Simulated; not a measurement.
**BN: density, localisation and related maps**

Input file:

```
crystal:
  lattice:
    - [1.302235684, -2.2555383682, 0.0]
    - [2.6044713681, 0.0, 0.0]
    - [1.302235684, -0.7518461227, 6.9808187488]
  atoms:
    - { symbol: B, position: [0.5001896509, 0.5001896509, 0.4994310474] }
    - { symbol: B, position: [0.0001896509, 0.0001896509, 0.9994310474] }
    - { symbol: "N", position: [0.8335938491, 0.8335938491, 0.4992184526] }
    - { symbol: "N", position: [0.3335938491, 0.3335938491, 0.9992184526] }
basis:
  ecutwfc: 520.0
kpoints:
  mp_grid: { grid: [12, 12, 10] }
hamiltonian:
  xc: pbesol
scf:
  occupations: { method: gaussian, width: 0.05 }
output:
  forces: true
  stress: true
  eigenvalues: true
  write_density: true
  write_potential: true
  elf: true
  volumetric_format: npy
```

Run with:

```sh
dft run input.yaml --threads 1 --pin off --max-ram 2048MiB --backend cpu --events-out ev --progress --plain --runs-dir out
```

Space group R3m; a structure from a database of computed crystals, not necessarily the ambient phase; changed on purpose from its base cell (mode 4 frozen in at +0.000 Å, equal normal strain along x and y +0.0400); computed pressure about −23 GPa in this cell.

These are results of DFT PBEsol, scalar-relativistic, plane waves, PAW, not measurements.

The density is the valence pseudo-density of a PAW calculation; it isn't the true density close to the nuclei.

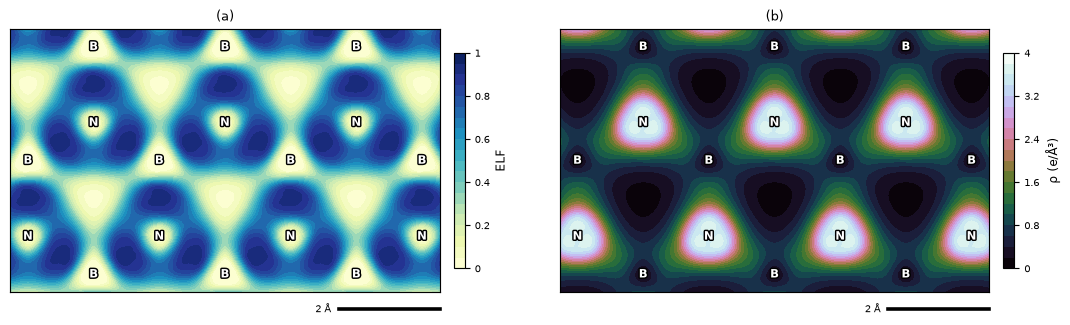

Figure 1. (a) ELF; (b) valence electron density on the (001) plane of the calculation cell.

> Read the bonding off the picture.

Atoms in the plane: B and N. B–N (1.50 Å): the density is about 1.6 e/Å³ at the midpoint; the ELF peaks at about 0.90 between the atoms: a shared but strongly polarised pair. Between the atoms the lowest density in this plane is 0.12 e/Å³.

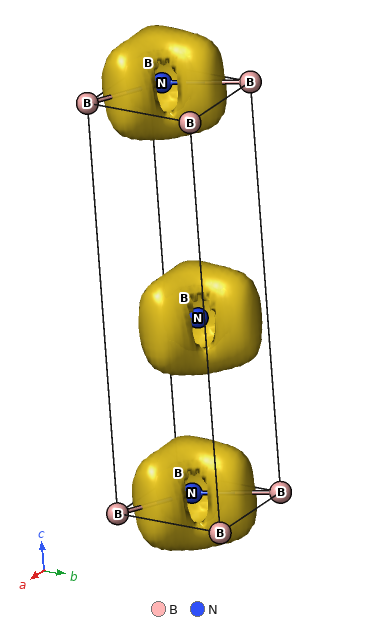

Figure 2. Isosurface of the ELF at 0.75 (yellow), seen slightly off an axis. Only the valence region is drawn (cores and ρ < 0.01 e/Å³ removed). Sticks mark near contacts.

> What do the ELF domains correspond to?

The surface consists of two regions on N in which the atom's valence shell and bonds are merged, counted in one cell of 4 atoms. Any copies at cell faces, edges or corners count once.

> Metal or insulator at this level of theory?

It is gapped, with a Kohn–Sham gap of 4.0 eV on the k-point mesh, an upper bound to the gap of this method.

Timing: the PBEsol single point behind this (4 atoms in its input) needed 19 s of wall time on one thread of Intel Xeon 6975P-C (Granite Rapids), with a peak memory of 0.59 GiB. The host was shared, and the program was a development build.
